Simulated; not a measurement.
**C4H12Si (built from SMILES C=CC.C[SiH3]): a reaction path by the nudged elastic band**

What path joins these two structures, and how high does it climb? Both ends were relaxed at PBE0-D4 in triple zeta.

Computed with an electronic-structure code, Gaussian basis. Level: PBE0-D4/def2-SVP.

16 further runs of the same task are left out: 16 set aside as unsound or not needed.

### 1 The system as given

The first end: 17 atoms, charge 0, spin multiplicity 1.

Atoms are counted from 1 here; the program's logs count them from 0.

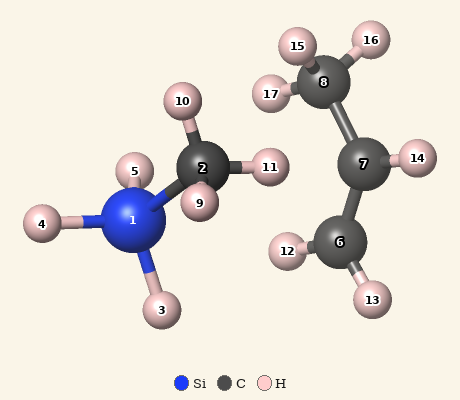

As it starts; silicon blue, carbon dark grey, hydrogen pink; atoms are numbered from 1 in the order of the file.

As a file:

| atom | x (Å) | y (Å) | z (Å) |
| --- | --- | --- | --- |
| Si1 | -0.5261 | -0.5338 | 2.0405 |
| C2 | 0.8869 | 0.6754 | 1.8466 |
| H3 | -0.0781 | -1.9280 | 1.7802 |
| H4 | -1.0671 | -0.4764 | 3.4273 |
| H5 | -1.6392 | -0.2139 | 1.1067 |
| C6 | 0.2050 | -1.3663 | -1.5555 |
| C7 | 0.4115 | -0.0828 | -1.8167 |
| C8 | -0.6419 | 0.9698 | -1.8272 |
| H9 | 1.6822 | 0.4567 | 2.5627 |
| H10 | 0.5488 | 1.6997 | 2.0183 |
| H11 | 1.3044 | 0.6113 | 0.8399 |
| H12 | -0.7866 | -1.7442 | -1.3262 |
| H13 | 1.0161 | -2.0850 | -1.5614 |
| H14 | 1.4242 | 0.2483 | -2.0416 |
| H15 | -0.4230 | 1.7513 | -1.0920 |
| H16 | -0.6924 | 1.4640 | -2.8025 |
| H17 | -1.6247 | 0.5539 | -1.5993 |

The second end:

```
Si   -1.1271   -1.2426    1.2062
C     1.4136    0.8752    0.4062
H    -0.4952   -0.7568    2.4630
H    -1.5067   -2.6679    1.4068
H    -2.3769   -0.4633    0.9922
C     0.0408   -1.1432   -0.2675
C     0.5738    0.2314   -0.6873
C    -0.5429    1.1627   -1.1360
H     2.2235    0.2157    0.7289
H     0.8074    1.1095    1.2863
H     1.8600    1.8093    0.0560
H    -0.4854   -1.6069   -1.1108
H     0.8815   -1.8100   -0.0403
H     1.2307    0.0670   -1.5514
H    -0.1368    2.1027   -1.5180
H    -1.1464    0.7108   -1.9276
H    -1.2139    1.4064   -0.3069
```

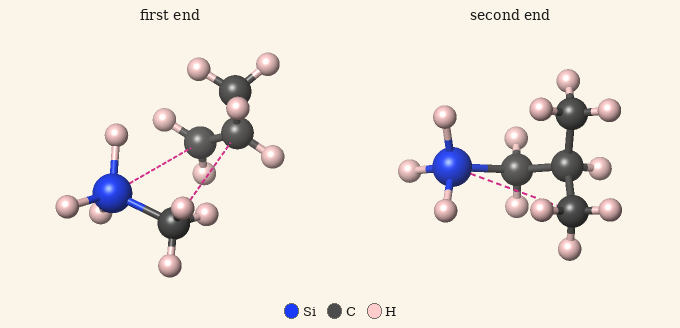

The two ends; dashed lines mark the contacts followed along the path.

### 2 The band at PBE0-D4/def2-SVP

File neb/in.yaml:

```yaml
crystal:
  periodic: [false, false, false]
  atoms:
    - {symbol: Si, position_ang: [-0.526117, -0.533844, 2.040526]}
    - {symbol: C, position_ang: [0.886927, 0.675400, 1.846580]}
    - {symbol: H, position_ang: [-0.078051, -1.927998, 1.780164]}
    - {symbol: H, position_ang: [-1.067105, -0.476445, 3.427348]}
    - {symbol: H, position_ang: [-1.639219, -0.213870, 1.106709]}
    - {symbol: C, position_ang: [0.204963, -1.366305, -1.555546]}
    - {symbol: C, position_ang: [0.411514, -0.082826, -1.816697]}
    - {symbol: C, position_ang: [-0.641906, 0.969772, -1.827212]}
    - {symbol: H, position_ang: [1.682199, 0.456722, 2.562653]}
    - {symbol: H, position_ang: [0.548807, 1.699716, 2.018319]}
    - {symbol: H, position_ang: [1.304364, 0.611284, 0.839939]}
    - {symbol: H, position_ang: [-0.786614, -1.744229, -1.326207]}
    - {symbol: H, position_ang: [1.016125, -2.084955, -1.561359]}
    - {symbol: H, position_ang: [1.424161, 0.248268, -2.041607]}
    - {symbol: H, position_ang: [-0.422970, 1.751301, -1.091986]}
    - {symbol: H, position_ang: [-0.692359, 1.464018, -2.802455]}
    - {symbol: H, position_ang: [-1.624717, 0.553890, -1.599270]}
basis:
  gaussian: {orbitals: def2-SVP}
hamiltonian: {xc: pbe0, dispersion: d4}
neb:
  images: 5
  climbing: true
  max_iterations: 40
  initial_path: idpp
  final_atoms:
    - {symbol: Si, position_ang: [-1.127104, -1.242575, 1.206181]}
    - {symbol: C, position_ang: [1.413623, 0.875191, 0.406198]}
    - {symbol: H, position_ang: [-0.495193, -0.756847, 2.463046]}
    - {symbol: H, position_ang: [-1.506737, -2.667899, 1.406840]}
    - {symbol: H, position_ang: [-2.376933, -0.463276, 0.992247]}
    - {symbol: C, position_ang: [0.040765, -1.143228, -0.267510]}
    - {symbol: C, position_ang: [0.573819, 0.231435, -0.687347]}
    - {symbol: C, position_ang: [-0.542905, 1.162664, -1.136010]}
    - {symbol: H, position_ang: [2.223543, 0.215680, 0.728949]}
    - {symbol: H, position_ang: [0.807410, 1.109506, 1.286348]}
    - {symbol: H, position_ang: [1.859953, 1.809297, 0.055986]}
    - {symbol: H, position_ang: [-0.485363, -1.606872, -1.110847]}
    - {symbol: H, position_ang: [0.881485, -1.810011, -0.040251]}
    - {symbol: H, position_ang: [1.230683, 0.067036, -1.551435]}
    - {symbol: H, position_ang: [-0.136769, 2.102652, -1.517965]}
    - {symbol: H, position_ang: [-1.146427, 0.710758, -1.927603]}
    - {symbol: H, position_ang: [-1.213851, 1.406389, -0.306928]}
```

On the command line:

```bash
$ dft run in.yaml --threads 8 --pin off --events-out ev --progress --plain --max-ram 19148MiB
```

What it wrote:

```text
Functional definition: PBE0
  name "PBE0"
  cite "Adamo & Barone, J. Chem. Phys. 110, 6158 (1999) doi:10.1063/1.478522"
  cite "Perdew, Burke & Ernzerhof, Phys. Rev. Lett. 77, 3865 (1996) doi:10.1103/PhysRevLett.77.3865"
  parent pbe
  parameter a = 0.25
  parameter kappa = 0.804
  parameter beta = 0.06672455060314922
  exchange = (1 - a)*pbe_x(kappa = kappa, mu = beta*pi^2/3) + a*exact_x
  correlation = pbe_c(beta = beta)
1497 factors; integrals over basis functions are off by at most 4.4e-4 eV
mean field evaluation 1: about -12197.6092 eV, gradient 5.9e1 eV
mean field evaluation 2: about -12196.2476 eV, gradient 6.1e1 eV
mean field evaluation 4: about -12206.2728 eV, gradient 2.7e0 eV
mean field evaluation 8: about -12206.3144 eV, gradient 1.7e-1 eV
mean field evaluation 16: about -12206.3144 eV, gradient 6.5e-5 eV
mean field -12206.31443256 eV, -448.5737816595 hartree, gradient 6.5e-5 eV, S^2 0.000000; 0 other end points of the search recorded, 0 dependent functions left out
the calculation of the forces begins
reference -12206.31446529 eV, -448.5737828622 hartree; 25, 25 occupied and 109, 109 virtual orbitals, 1497 factors
[... from here to the last solve, the lines of the solves are left out (140 solves) ...]
WARN: NEB end point (image 0): max|allowed force component| = 3.533e-1 eV/Å (the criterion of neb.relax_end_points is 1.000e-2). That is over neb.f_tol: it is no minimum, so the barrier can be far off. Relax it first
WARN: NEB end point (image 6): max|allowed force component| = 2.389e-1 eV/Å (the criterion of neb.relax_end_points is 1.000e-2). That is over neb.f_tol: it is no minimum, so the barrier can be far off. Relax it first
NEB iter   1: max|band force component| = 3.232e0 eV/Å  barrier→ = 6.4935 eV  barrier← = 7.5574 eV  Δτ_max = 0.2000 Å  (179 SCF iters)
NEB iter   2: max|band force component| = 2.708e0 eV/Å  barrier→ = 5.2485 eV  barrier← = 6.3123 eV  Δτ_max = 0.2000 Å  (143 SCF iters)
NEB iter   3: max|band force component| = 1.747e0 eV/Å  barrier→ = 4.4218 eV  barrier← = 5.4857 eV  Δτ_max = 0.2000 Å  (141 SCF iters)
NEB iter   4: max|band force component| = 1.663e0 eV/Å  barrier→ = 3.5078 eV  barrier← = 4.5717 eV  Δτ_max = 0.2000 Å  (136 SCF iters)
NEB iter   5: max|band force component| = 1.916e0 eV/Å  barrier→ = 3.0513 eV  barrier← = 4.1152 eV  Δτ_max = 0.1001 Å  (128 SCF iters)
NEB iter   6: max|band force component| = 9.741e-1 eV/Å  barrier→ = 2.6369 eV  barrier← = 3.7007 eV  Δτ_max = 0.0998 Å  (130 SCF iters)
NEB iter   7: max|band force component| = 5.116e-1 eV/Å  barrier→ = 2.3478 eV  barrier← = 3.4117 eV  Δτ_max = 0.2000 Å  (127 SCF iters)
NEB iter   8: max|band force component| = 1.785e0 eV/Å  barrier→ = 2.0956 eV  barrier← = 3.1595 eV  Δτ_max = 0.0998 Å  (130 SCF iters)
NEB iter   9: max|band force component| = 9.755e-1 eV/Å  barrier→ = 2.1049 eV  barrier← = 3.1688 eV  CI = image 3  Δτ_max = 0.2000 Å  (129 SCF iters)
NEB iter  10: max|band force component| = 1.235e0 eV/Å  barrier→ = 2.7195 eV  barrier← = 3.7834 eV  CI = image 3  Δτ_max = 0.2000 Å  (131 SCF iters)
NEB iter  11: max|band force component| = 8.726e-1 eV/Å  barrier→ = 2.9880 eV  barrier← = 4.0519 eV  CI = image 3  Δτ_max = 0.1992 Å  (132 SCF iters)
NEB iter  12: max|band force component| = 9.773e-1 eV/Å  barrier→ = 3.0779 eV  barrier← = 4.1418 eV  CI = image 3  Δτ_max = 0.1942 Å  (129 SCF iters)
NEB iter  13: max|band force component| = 6.966e-1 eV/Å  barrier→ = 2.9406 eV  barrier← = 4.0045 eV  CI = image 3  Δτ_max = 0.1982 Å  (130 SCF iters)
NEB iter  14: max|band force component| = 8.282e-1 eV/Å  barrier→ = 2.8323 eV  barrier← = 3.8962 eV  CI = image 3  Δτ_max = 0.1985 Å  (130 SCF iters)
NEB iter  15: max|band force component| = 3.584e-1 eV/Å  barrier→ = 2.7648 eV  barrier← = 3.8287 eV  CI = image 3  Δτ_max = 0.1023 Å  (127 SCF iters)
NEB iter  16: max|band force component| = 1.746e-1 eV/Å  barrier→ = 2.7484 eV  barrier← = 3.8123 eV  CI = image 3  Δτ_max = 0.0729 Å  (123 SCF iters)
NEB iter  17: max|band force component| = 1.646e-1 eV/Å  barrier→ = 2.7458 eV  barrier← = 3.8096 eV  CI = image 3  Δτ_max = 0.0366 Å  (124 SCF iters)
NEB iter  18: max|band force component| = 9.390e-2 eV/Å  barrier→ = 2.7422 eV  barrier← = 3.8061 eV  CI = image 3  Δτ_max = 0.0218 Å  (115 SCF iters)
1497 factors; integrals over basis functions are off by at most 8.8e-4 eV
mean field -12203.59400672 eV, -448.4738078539 hartree, gradient 1.7e-6 eV, S^2 0.000000; 0 other end points of the search recorded, 0 dependent functions left out
the calculation of the forces begins
reference -12203.59403785 eV, -448.4738089978 hartree; 25, 25 occupied and 109, 109 virtual orbitals, 1497 factors
NEB iter  19: max|band force component| = 3.600e-2 eV/Å  barrier→ = 2.7418 eV  barrier← = 3.8057 eV  CI = image 3  CI's point: of a kind that is not told: the force calls were inconclusive, a negative curvature could not be distinguished from the path's own, the only one lies far off the path, or fixed occupations may fill a level only in part  Δτ_max = 0.0000 Å  (1073 SCF iters)
Total energy: -12203.84038332 eV, -448.4828620271 hartree
Atom 0 at    -0.494195    -0.788191     1.262707 Å, force     0.023899     0.024055     0.005707 eV/Å
Atom 1 at     0.841696     0.866534     1.066420 Å, force     0.009139    -0.030022    -0.010895 eV/Å
Atom 2 at     0.819101    -1.503099     1.555218 Å, force    -0.002992     0.006944     0.005898 eV/Å
Atom 3 at    -1.272875    -1.441400     2.405058 Å, force    -0.014551     0.005352    -0.003338 eV/Å
Atom 4 at    -1.535415     0.296387     0.975483 Å, force    -0.013639    -0.022366     0.014224 eV/Å
Atom 5 at    -0.461645    -1.366024    -0.613591 Å, force     0.009095     0.003270    -0.009863 eV/Å
Atom 6 at     0.363597    -0.208914    -0.852657 Å, force     0.014949     0.034185    -0.006579 eV/Å
Atom 7 at    -0.219958     0.962426    -1.558364 Å, force     0.023884    -0.029392    -0.019967 eV/Å
Atom 8 at     1.913503     0.680284     0.920805 Å, force     0.018652     0.015043     0.013730 eV/Å
Atom 9 at     0.700655     0.976151     2.159058 Å, force     0.004889    -0.000907     0.014165 eV/Å
Atom 10 at     0.514430     1.817006     0.628396 Å, force    -0.007841    -0.005105    -0.005589 eV/Å
Atom 11 at    -1.466404    -1.331977    -1.048983 Å, force    -0.004404    -0.004872    -0.006457 eV/Å
Atom 12 at     0.028549    -2.340095    -0.699386 Å, force    -0.011499    -0.004921    -0.003052 eV/Å
Atom 13 at     1.442034    -0.369388    -0.940033 Å, force    -0.023802    -0.003559     0.011889 eV/Å
Atom 14 at     0.451431     1.831639    -1.578374 Å, force    -0.005987    -0.000693    -0.002454 eV/Å
Atom 15 at    -0.448910     0.674349    -2.599026 Å, force    -0.010625     0.010918    -0.001730 eV/Å
Atom 16 at    -1.175593     1.244211    -1.082831 Å, force    -0.009169     0.002070     0.004310 eV/Å
Dipole moment:     0.212487     0.214291    -0.541907 e Å
```

It took 2.9 min on 8 threads of Arm Neoverse V1, shared host.

The last band:

```
image  path (Å)  energy (kJ/mol)  Si1–C6 (Å)  C2–C7 (Å)  Si1–C2 (Å)
    0      0.00              0.0        3.76       3.77        1.87
    1      1.92              2.2        3.52       3.66        1.88
    2      3.84             33.1        3.01       3.13        1.89
    3      5.75            264.5        1.96       2.25        2.14
    4      7.55            -29.2        1.87       1.58        2.85
    5      9.34            -97.1        1.89       1.53        3.14
    6     11.14           -102.6        1.88       1.52        3.40
```

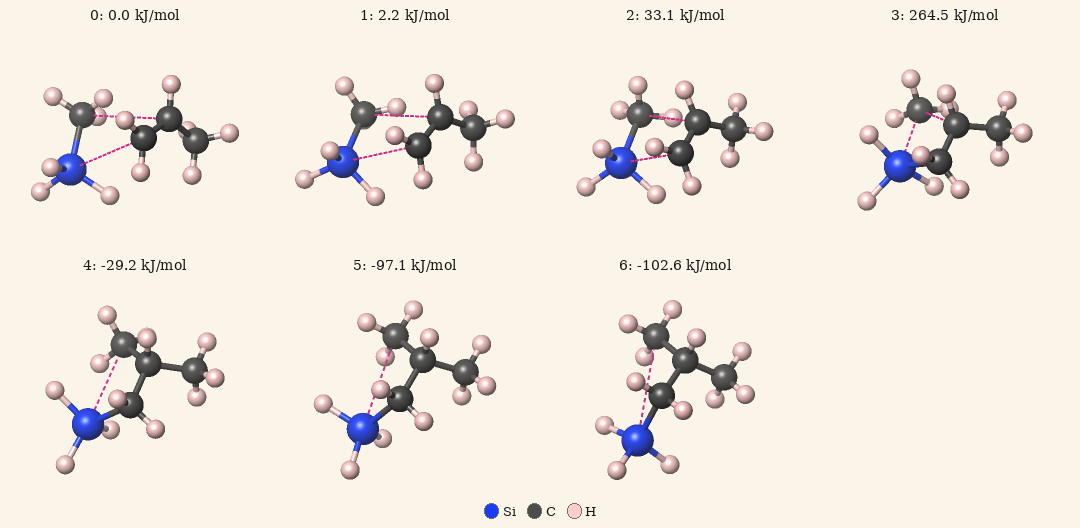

The images of the last band.

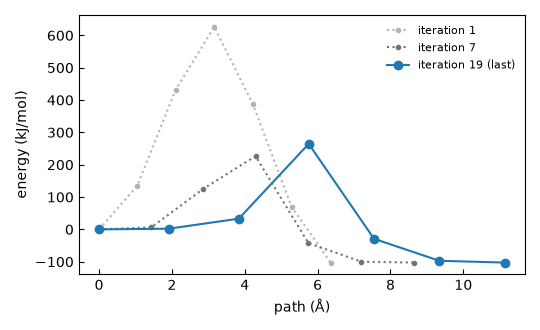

Energy along the path.

The highest image, 3:

```
Si   -0.49419   -0.78819    1.26271
C     0.84170    0.86653    1.06642
H     0.81910   -1.50310    1.55522
H    -1.27287   -1.44140    2.40506
H    -1.53541    0.29639    0.97548
C    -0.46165   -1.36602   -0.61359
C     0.36360   -0.20891   -0.85266
C    -0.21996    0.96243   -1.55836
H     1.91350    0.68028    0.92080
H     0.70066    0.97615    2.15906
H     0.51443    1.81701    0.62840
H    -1.46640   -1.33198   -1.04898
H     0.02855   -2.34009   -0.69939
H     1.44203   -0.36939   -0.94003
H     0.45143    1.83164   -1.57837
H    -0.44891    0.67435   -2.59903
H    -1.17559    1.24421   -1.08283
```

### 3 What came out

```
                                                                       quantity                                                   value
                                                PBE0-D4/def2-SVP, 19 iterations  highest 264.5 kJ/mol (image 3), last end -102.6 kJ/mol
from earlier runs: barrier over the separately found saddle, CCSD(T)/def2-TZVPP                                            288.5 kJ/mol
```

**Reading.** The highest image lies 264.5 kJ/mol above the first end, and it climbed, so it estimates the saddle. The ends are not quite minima at this level (largest force component 0.35 eV/Å), so the heights are unreliable: relaxing the first end would lower it and raise the barrier above it. The highest image is 24.0 kJ/mol below the CCSD(T) barrier in triple zeta, which comes from separate runs on the saddle.
